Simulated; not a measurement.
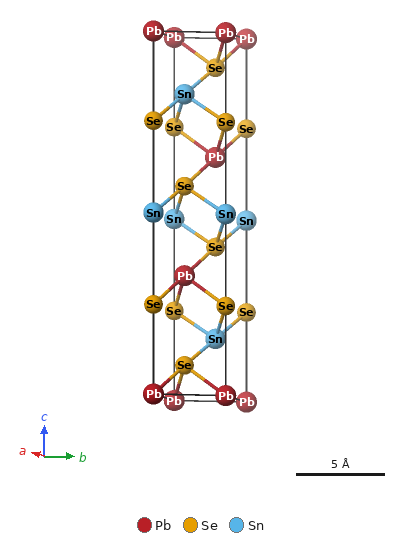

The starting structure (ball-and-stick view of the cell 3 times as large as that of the calculation, set on its symmetry axes, seen at an oblique angle). An atom can appear more than once, as a periodic image. Near neighbours in the periodic cell (some may lie outside the picture): Pb has 6 Se at 3.04 Å; Se has 3 Pb at 3.04 Å and 3 Sn at 2.96 Å; Sn has 6 Se at 2.96 Å.

**Run report: SnPbSe2, geometry relaxation**

- system: SnPbSe2 (4 atoms in the cell)
- method: DFT RPBE + D4, scalar-relativistic, plane waves, PAW, no spin polarisation

The structure derives from a Materials Project entry. It belongs to a series of runs on one base structure; here: volume × 0.98.

**The input**
```yaml
crystal:
  lattice:
    - [2.1198017905, 1.2238681343, 6.925192631]
    - [-2.1198017905, 1.2238681343, 6.925192631]
    - [0.0, -2.4477362688, 6.925192631]
  atoms:
    - { symbol: Pb, position: [0.0, 0.0, 0.0] }
    - { symbol: Se, position: [0.753101128, 0.753101128, 0.753101128] }
    - { symbol: Se, position: [0.246898872, 0.246898872, 0.246898872] }
    - { symbol: Sn, position: [0.5, 0.5, 0.5] }
basis:
  ecutwfc: 420
  ecutrho_ratio: 4
kpoints:
  mp_grid: { grid: [6, 6, 6] }
hamiltonian:
  xc: rpbe
  dispersion: d4
scf:
  occupations: { method: gaussian, width: 0.05 }
output:
  forces: true
  stress: true
  eigenvalues: true
relax:
  f_tol: 0.01
  max_steps: 40
  cell: { stress_tol: 0.1, fix: [volume] }
```

Machine: 4 threads of Arm Neoverse V2, 24 GiB of memory available, shared host.

Launch command:
```bash
dft run input.yaml --threads 4 --pin off --max-ram 8192MiB --backend cpu --events-out ev --progress --plain --runs-dir out
```

**Log**
```
basis.fft_grid_basis auto: the FFT boxes are laid along the combinations [[1, 0, -1], [0, 1, -1], [0, 0, 1]] of the cell's own vectors, 4.240, 4.240 and 7.345 Å long. The dense box has 30×30×50 points. Along the cell's own vectors, as sized, it would have 50×50×50, 2.78 times as many. Of the 12 symmetry operations that the crystal satisfies within crystal.symmetry.tolerance (time reversal apart; of a slab, those that keep its plane) the dense box along the cell's own vectors carries 12, and the one as laid loses 8 of those. basis.fft_grid_basis: typed keeps the cell's own vectors: state it where this run's energies or levels are differenced outside the engine with another run's, or held beside a run that keeps those vectors.
Engine: dft, aarch64-unknown-linux-gnu
Pseudopotentials: kind: paw
Pseudopotential: Pb, paw, valence charge 14, recommended cutoff 420 eV (normal), Pb.paw
Pseudopotential: Se, paw, valence charge 16, recommended cutoff 420 eV (normal), Se.paw
Pseudopotential: Sn, paw, valence charge 14, recommended cutoff 420 eV (normal), Sn.paw
Functional definition: RPBE
  parameter kappa = 0.804
  parameter beta = 0.06672455060314922
  exchange = rpbe_x(kappa = kappa, mu = beta*pi^2/3)
  correlation = pbe_c(beta = beta)
Crystal: 4 atoms, lattice volume = 107.799 Å³
Basis set: ecut = 420 eV, 2123 PW (Γ), FFT grids on a1−a3, a2−a3, a3, exchange–correlation on 60×60×100 points (8 copies of the dense FFT grid, shifted against one another)
Bands: 36, of which v1, the nominal top of the filled ones, is band 30 counted from 1 (29 counted from 0)
Symmetry: 12 space group operations
Space group: R-3m (ITA 166), of the structure as read, at distance tolerance 4.8e-5 Å
k-points: 32 of 216
Non-local potential: Pb, projectors of the file, l = 0: 2, l = 1: 2, l = 2: 2, l = 3: 2
Non-local potential: Se, projectors of the file, l = 0: 2, l = 1: 2, l = 2: 3, l = 3: 1
Non-local potential: Sn, projectors of the file, l = 0: 2, l = 1: 2, l = 2: 2, l = 3: 2
PAW form: soft (Blöchl's): semilocal exchange-correlation on the pseudo side does not see the compensation charge
PAW frozen core: Pb, regenerated for the run's functional, and the local potential with it (the file was generated under x = pbe(κ = 0.804, μ = 0.2195149727645171), c = pbe(β = 0.06672455060314922))
PAW frozen core: Se, regenerated for the run's functional, and the local potential with it (the file was generated under x = pbe(κ = 0.804, μ = 0.2195149727645171), c = pbe(β = 0.06672455060314922))
PAW frozen core: Sn, regenerated for the run's functional, and the local potential with it (the file was generated under x = pbe(κ = 0.804, μ = 0.2195149727645171), c = pbe(β = 0.06672455060314922))
PAW one-centre angular grid: Pb, 590 points (default); XC on 64 Gauss nodes
PAW one-centre angular grid: Se, 590 points (default); XC on 64 Gauss nodes
PAW one-centre angular grid: Sn, 590 points (default); XC on 64 Gauss nodes
Initial density: superposition of atomic densities (neutral atoms: chi_scale 0, normalization atom), corrected by the library's trained network
Initial wavefunctions: pseudopotential atomic-orbital guess
Functional: x = rpbe, c = pbe(β = 0.06672455060314922)
SCF iter   1: F=—  HF=-28909.507756 eV  |F-HF|=—  |Δ(HF+E_count)|=         —  Δρ=2.34e-3  dr2=4.48e-3  ethr=1.77e-3  ⟨swp⟩=8.1  Hψ=4915  notcnv=0
preconditioner: auto → Resta (q_TF=auto, 2.474 Å⁻¹)  ε∞=3.1  [insulator: Δε(μ)=0.226 eV  Ē_g=15.769 eV  σ=0.050 eV  W_gap=1.00  n_scr=28 (ndim 8)  ℏωp=22.6 eV  f_vac=0.014  D(μ)=0.00/eV (n_scr^D=0)  ε∞_Penn≈3.1]
SCF iter   2: F=—  HF=-28909.505254 eV  |F-HF|=—  |Δ(HF+E_count)|=   2.50e-3  Δρ=1.02e-3  dr2=8.22e-4  ethr=7.46e-6  ⟨swp⟩=2.0  Hψ=2394  notcnv=0  defer=6
SCF iter   3: F=—  HF=-28909.505404 eV  |F-HF|=—  |Δ(HF+E_count)|=   1.50e-4  Δρ=4.27e-4  dr2=1.66e-4  ethr=1.37e-6  ⟨swp⟩=2.1  Hψ=2039  notcnv=0  defer=6
SCF iter   4: F=—  HF=-28909.505479 eV  |F-HF|=—  |Δ(HF+E_count)|=   7.53e-5  Δρ=8.44e-5  dr2=8.18e-6  ethr=2.76e-7  ⟨swp⟩=2.0  Hψ=1422  notcnv=0  defer=6
SCF iter   5: F=—  HF=-28909.505486 eV  |F-HF|=—  |Δ(HF+E_count)|=   7.18e-6  Δρ=3.96e-5  dr2=1.71e-6  ethr=1.36e-8  ⟨swp⟩=2.0  Hψ=2062  notcnv=0  defer=6
SCF iter   6: F=—  HF=-28909.505490 eV  |F-HF|=—  |Δ(HF+E_count)|=   3.94e-6  Δρ=8.48e-6  dr2=1.07e-7  ethr=2.86e-9  ⟨swp⟩=2.0  Hψ=1424  notcnv=0  defer=6
SCF iter   7: F=-28909.505491 eV  HF=-28909.505491 eV  |F-HF|=1.19e-9  |Δ(HF+E_count)|=   3.31e-7  Δρ=2.46e-6  dr2=1.32e-8  ethr=1.67e-10  ⟨swp⟩=8.9  Hψ=5544  notcnv=0
SCF 1 converged in 7 iterations: F = -28909.505491 eV  dr2 = 1.32e-8
  greatest PAW one-centre occupation: 1.000 electrons in one spin orbital (limit 2), on the Se atom at site 2 (counted from 0), in its partial waves of l = 2
relax step   1: F+E_penalty+E_count = -28909.50549072 eV  Δ(F+E_penalty+E_count) = +0.000e0 eV  max|allowed force component| = 1.050e-2 eV/Å  Δτ_max = 0.0000 Å  P = +1.039 GPa  Ω = 107.799 Å³  fix = [volume]  reactions: volume +1.039 GPa  (7 SCF iters, dr2 threshold 1.00e-7 eV, accepted)
Initial density: handed on by an earlier stage of this run
Initial wavefunctions: those handed on with the density
iter 1 solved again at ethr=2.69e-8 eV; its pass at ethr=3.10e-3 eV (dr2=1.61e-5 eV) is discarded
SCF iter   1: F=—  HF=-28909.505503 eV  |F-HF|=—  |Δ(HF+E_count)|=         —  Δρ=1.28e-4  dr2=1.50e-5  ethr=2.69e-8  ⟨swp⟩=2.4  Hψ=5504  notcnv=0
preconditioner: auto → Resta (q_TF=auto, 2.474 Å⁻¹)  ε∞=3.1  [insulator: Δε(μ)=0.225 eV  Ē_g=15.756 eV  σ=0.050 eV  W_gap=1.00  n_scr=28 (ndim 8)  ℏωp=22.6 eV  f_vac=0.016  D(μ)=0.00/eV (n_scr^D=0)  ε∞_Penn≈3.1]
SCF iter   2: F=—  HF=-28909.505502 eV  |F-HF|=—  |Δ(HF+E_count)|=   7.63e-7  Δρ=5.70e-5  dr2=2.74e-6  ethr=2.50e-8  ⟨swp⟩=2.1  Hψ=1274  notcnv=0
SCF iter   3: F=—  HF=-28909.505502 eV  |F-HF|=—  |Δ(HF+E_count)|=   5.32e-7  Δρ=7.95e-6  dr2=5.36e-8  ethr=4.57e-9  ⟨swp⟩=2.0  Hψ=1998  notcnv=0
SCF iter   4: F=—  HF=-28909.505502 eV  |F-HF|=—  |Δ(HF+E_count)|=   6.97e-8  Δρ=2.52e-6  dr2=1.03e-8  ethr=1.15e-11  ⟨swp⟩=6.2  Hψ=4967  notcnv=0
SCF iter   5: F=-28909.505502 eV  HF=-28909.505502 eV  |F-HF|=3.93e-10  |Δ(HF+E_count)|=  2.18e-11  Δρ=6.83e-7  dr2=5.14e-10  ethr=1.15e-11  ⟨swp⟩=4.8  Hψ=3550  notcnv=0
SCF 2 converged in 5 iterations: F = -28909.505502 eV  dr2 = 5.14e-10
relax step   2: F+E_penalty+E_count = -28909.50550192 eV  Δ(F+E_penalty+E_count) = -1.120e-5 eV  max|allowed force component| = 9.750e-3 eV/Å  Δτ_max = 0.0032 Å  P = +1.036 GPa  Ω = 107.799 Å³  energy of the carried Pulay correction = +1.209e-16 eV  fix = [volume]  reactions: volume +1.036 GPa  (5 SCF iters, dr2 threshold 6.89e-9 eV, accepted)
Initial wavefunctions: pseudopotential atomic-orbital guess (no wavefunctions were taken with the density)
iter 1 solved again at ethr=1.14e-7 eV; its pass at ethr=3.10e-3 eV (dr2=6.85e-5 eV) is discarded
SCF iter   1: F=—  HF=-28909.505499 eV  |F-HF|=—  |Δ(HF+E_count)|=         —  Δρ=8.68e-7  dr2=6.66e-10  ethr=1.14e-7  ⟨swp⟩=3.3  Hψ=8308  notcnv=0
eigensolver tolerance schedule: the retry pair's looser diagonalisation over-reported the residual by 102819.79 of it (diagonalisation noise at an unbounded share of the residual, at the tolerance the schedule requests for it); recorded, not acted on — ethr = c·dr2/N_el stays at c = 1.0e-1
SCF iter   2: F=—  HF=-28909.505503 eV  |F-HF|=—  |Δ(HF+E_count)|=   3.44e-6  Δρ=4.63e-7  dr2=2.12e-10  ethr=1.11e-12  ⟨swp⟩=3.8  Hψ=2938  notcnv=0
SCF iter   3: F=-28909.505503 eV  HF=-28909.505503 eV  |F-HF|=1.24e-10  |Δ(HF+E_count)|=  1.89e-10  Δρ=2.48e-7  dr2=7.06e-11  ethr=1.00e-12  ⟨swp⟩=6.4  Hψ=5059  notcnv=0
SCF 3 converged in 3 iterations: F = -28909.505503 eV  dr2 = 7.06e-11
relax step   3: F+E_penalty+E_count = -28909.50550260 eV  Δ(F+E_penalty+E_count) = -6.850e-7 eV  max|allowed force component| = 9.744e-3 eV/Å  Δτ_max = 0.0000 Å  P = +1.036 GPa  Ω = 107.799 Å³  fix = [volume]  reactions: volume +1.036 GPa  stress off target by 7.72e-3 GPa on what of the cell is left free  SCF on the basis re-selected at this cell (its energy is not comparable with the rows above)  (3 SCF iters)
```

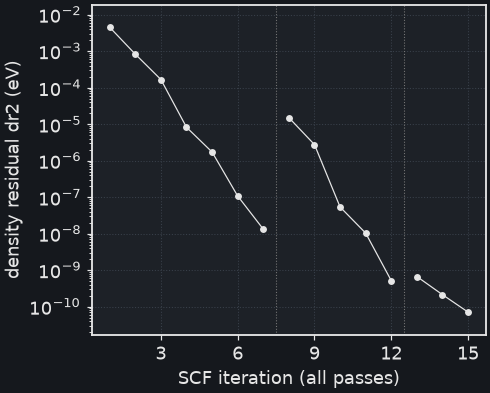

Convergence of the self-consistent field: density residual dr2 against the SCF iteration. The dotted lines part the SCF passes of the relaxation: geometry steps, rejected trials and re-solves on a re-selected basis. The passes take 7, 5 and 3 iterations.

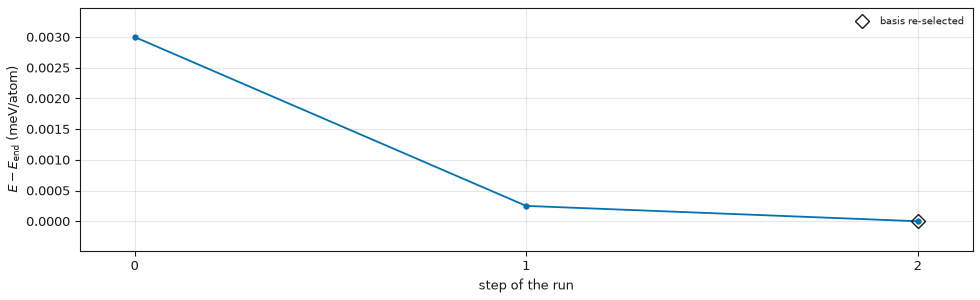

Progress of the relaxation, step by step (the first geometry is step 0 here and step 1 in the log). Over 1 geometry step the energy falls by next to nothing (0.0 meV per atom). The largest force component goes from 0.011 to 0.0097 eV/Å. Pressure: 1.04 GPa at the start and 1.04 GPa at the end. No atom moves by more than 0.005 Å relative to the cell. The space group stays R-3m (No. 166). A last SCF at the same geometry on a re-selected plane-wave basis shifts the energy by next to nothing (0.0 meV per atom).

```
basis re-selected at this cell: Δ(F+E_penalty+E_count) = -6.850e-7 eV, ΔP = +0.000 GPa vs the last step (what re-selecting the basis moved, of the pressure what is left beyond the Pulay correction that the steps carried, after the strain that the cell walked since its last selection, with what the two solves' SCF thresholds leave and, on support functions, any second-order correction that the steps lacked; it is no measure of the basis error at this ecutwfc). This SCF's stress stands 7.72e-3 GPa from its target on what of the cell is left free (relax.cell.stress_tol is 1.00e-1 GPa) and its largest allowed force component is 9.74e-3 eV/Å (relax.f_tol is 1.00e-2 eV/Å): within both
SCF converged after 3 iterations
Free energy (F): -28909.505503 eV
Harris-Foulkes:  -28909.505503 eV  (|F-HF|=1.24e-10)
Internal energy: -28909.505500 eV  (E = F + TS)
E sigma→0 (E₀):  -28909.505501 eV
Entropy (-TS):   -0.000003 eV (-0.001 meV/atom)
Fermi energy:    10.033143 eV
--- Per-component energies (eV) ---
  E_band       = -866.046056
  E_kinetic    = 711.036046
  E_local      = -6737.579607  (includes V_loc(G=0)·N_el)
  E_nonlocal   = -878.690888
  E_hartree    = 3352.064230
  E_xc         = -815.595893
  E_vxc        = -426.430957  (∫ρ·V_xc dr)
  E_paw        = -18392.983065  (= ΣΔE_a)
  E_vpaw       = -238.507930  (= ΣTr[D̂ρ^β])
  E_aug_tail   = -0.001190  (compensation charges beyond the density's cutoff)
  E_ewald      = -6144.282282
  E_disp       = -3.028004  (pairwise vdW)
  E_core_change = -0.444845  (= ΣΔE_core)
  E_smearing   = -0.000003  (= −TS)
  E_closure    = 0.000000  (closes the sum)
  Σ components = -28909.505503   (vs F -28909.505503, Δ=0.00e0)
--- Forces (eV/Å), atoms counted from 1 ---
  atom   1  Pb    -0.00000000     0.00000000     0.00000000
  atom   2  Se     0.00000000     0.00000000    -0.00974367
  atom   3  Se     0.00000000    -0.00000000     0.00974367
  atom   4  Sn     0.00000000     0.00000000    -0.00000000
  max |Σ_I F_I| component: 1.73e-18 eV/Å
--- Stress (GPa, compression-positive) ---
        1.031771       0.000000       0.000000
        0.000000       1.031771      -0.000000
        0.000000      -0.000000       1.043344
  P = ⅓ Tr σ = 1.0356 GPa (10.356 kbar)
--- Band table (eV; the first three rows and the last of 32) ---
  k-point 0: bands = ["-37.7930", "-37.7930", "-37.7930", "-37.7930", "-37.7910", "-37.7910", "-37.7909", "-37.7909", "-37.7906", "-37.7906", "-11.8224", "-11.8224", "-11.8197", "-11.8126", "-11.8126", "-7.3199", "-7.3199", "-7.3016", "-7.2851", "-7.2851", "-4.2472", "-3.1637", "1.0229", "4.3423", "7.5626", "7.5626", "7.5643", "7.8945", "7.8945", "9.9182", "10.1435", "11.2220", "11.2220", "14.4358", "14.4425", "14.4425"]
  k-point 1: bands = ["-37.7930", "-37.7930", "-37.7930", "-37.7929", "-37.7910", "-37.7909", "-37.7909", "-37.7909", "-37.7906", "-37.7906", "-11.8258", "-11.8197", "-11.8176", "-11.8140", "-11.8119", "-7.3341", "-7.3102", "-7.2967", "-7.2919", "-7.2852", "-4.0500", "-3.0545", "1.2363", "3.6176", "6.3261", "7.3297", "7.4418", "7.5427", "8.3399", "8.9441", "11.1813", "11.8743", "12.2815", "13.4766", "13.8581", "13.9664"]
  k-point 2: bands = ["-37.7930", "-37.7930", "-37.7929", "-37.7929", "-37.7910", "-37.7909", "-37.7909", "-37.7908", "-37.7906", "-37.7905", "-11.8339", "-11.8182", "-11.8178", "-11.8108", "-11.8070", "-7.3697", "-7.3062", "-7.3004", "-7.2780", "-7.2758", "-3.5312", "-2.8751", "1.4784", "2.7363", "4.9876", "6.8800", "7.0383", "7.0835", "7.6788", "8.5186", "11.6579", "12.4806", "12.8793", "13.4273", "13.5305", "14.9079"]
  k-point 31: bands = ["-37.7930", "-37.7930", "-37.7930", "-37.7930", "-37.7909", "-37.7909", "-37.7909", "-37.7909", "-37.7906", "-37.7906", "-11.8224", "-11.8224", "-11.8197", "-11.8125", "-11.8125", "-7.3199", "-7.3199", "-7.3012", "-7.2852", "-7.2852", "-3.7976", "-3.7878", "1.9382", "3.1809", "7.6703", "7.6703", "7.7052", "7.7052", "8.7054", "8.7968", "11.6633", "12.3250", "12.3738", "12.3738", "12.5861", "12.5861"]
--- Relaxed structure (2 steps of the walk, 2 accepted, 1 SCFs on fresh bases) ---
  F+E_penalty+E_count = -28909.50550260 eV   max|allowed force component| = 9.744e-3 eV/Å   (the final SCF, on the basis selected at the relaxed cell)
  cell:  # Å, volume = 107.7986 Å³
    - [2.1192261741606044, 1.2235358020919749, 6.928955132057656]
    - [-2.1192261741606044, 1.2235358020919749, 6.928955132057656]
    - [1.2272917804408727e-33, -2.4470716042840035, 6.928955132039987]
  atoms:
    - { symbol: Pb, position: [-7.17968572367224e-36, 7.726089095369976e-36, -5.464033716991295e-37] }
    - { symbol: Se, position: [0.7532570898594022, 0.7532570898594022, 0.7532570898594022] }
    - { symbol: Se, position: [0.24674291014059768, 0.24674291014059768, 0.24674291014059768] }
    - { symbol: Sn, position: [0.5, 0.5, 0.5] }
```

**Trajectory as extended XYZ (Å, eV, eV/Å), 3 frames, from step=1 to step=3**
```
4
Lattice="2.1198 1.2239 6.9252 -2.1198 1.2239 6.9252 0.0000 -2.4477 6.9252" Properties=species:S:1:pos:R:3:forces:R:3 step=1 energy=-28909.50549 pressure_GPa=1.04
Pb    0.0000    0.0000    0.0000    0.0000   0.0000   0.0000
Se    0.0000    0.0000   15.6461    0.0000   0.0000   0.0105
Se    0.0000    0.0000    5.1295    0.0000   0.0000  -0.0105
Sn    0.0000    0.0000   10.3878    0.0000   0.0000   0.0000
4
Lattice="2.1192 1.2235 6.9290 -2.1192 1.2235 6.9290 0.0000 -2.4471 6.9290" Properties=species:S:1:pos:R:3:forces:R:3 step=2 energy=-28909.50550 pressure_GPa=1.04
Pb    0.0000    0.0000    0.0000    0.0000   0.0000   0.0000
Se    0.0000    0.0000   15.6579    0.0000   0.0000  -0.0097
Se    0.0000    0.0000    5.1290    0.0000   0.0000   0.0097
Sn    0.0000    0.0000   10.3934    0.0000   0.0000   0.0000
4
Lattice="2.1192 1.2235 6.9290 -2.1192 1.2235 6.9290 0.0000 -2.4471 6.9290" Properties=species:S:1:pos:R:3:forces:R:3 step=3 energy=-28909.50550 pressure_GPa=1.04
Pb    0.0000    0.0000    0.0000    0.0000   0.0000   0.0000
Se    0.0000    0.0000   15.6579    0.0000   0.0000  -0.0097
Se    0.0000    0.0000    5.1290    0.0000   0.0000   0.0097
Sn    0.0000    0.0000   10.3934    0.0000   0.0000   0.0000
```

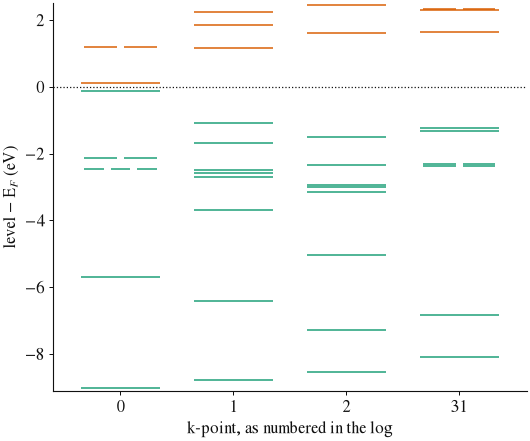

Kohn–Sham levels near the Fermi level (dotted) at the few k-points that the log prints; levels within 0.02 eV of each other stand side by side. Among these points the highest filled and lowest empty levels are 0.23 eV apart, which is the gap on the mesh.

**Results in brief**

```json
{"quantity": "outcome", "value": "converged"}
{"quantity": "space group (tolerance 0.01 Å)", "value": "R-3m (166)"}
{"quantity": "electrons treated", "value": "60"}
{"quantity": "free energy", "value": "−28909.5055 eV"}
{"quantity": "dispersion energy", "value": "−3.0280 eV"}
{"quantity": "Fermi energy", "value": "10.033 eV"}
{"quantity": "gap on the k-point mesh", "value": "0.23 eV"}
{"quantity": "pressure", "value": "1.04 GPa"}
{"quantity": "final volume", "value": "107.80 Å³"}
{"quantity": "largest force (length of the vector) at the end", "value": "0.010 eV/Å"}
{"quantity": "final cell", "value": "a = 7.348 Å, b = 7.348 Å, c = 7.348 Å, α = 33.52°, β = 33.52°, γ = 33.52°"}
{"quantity": "wall time", "value": "5.5 s (CPU time 20 s)"}
{"quantity": "peak memory", "value": "0.52 GiB"}
```

Spin–orbit coupling is left out, which matters for Pb.
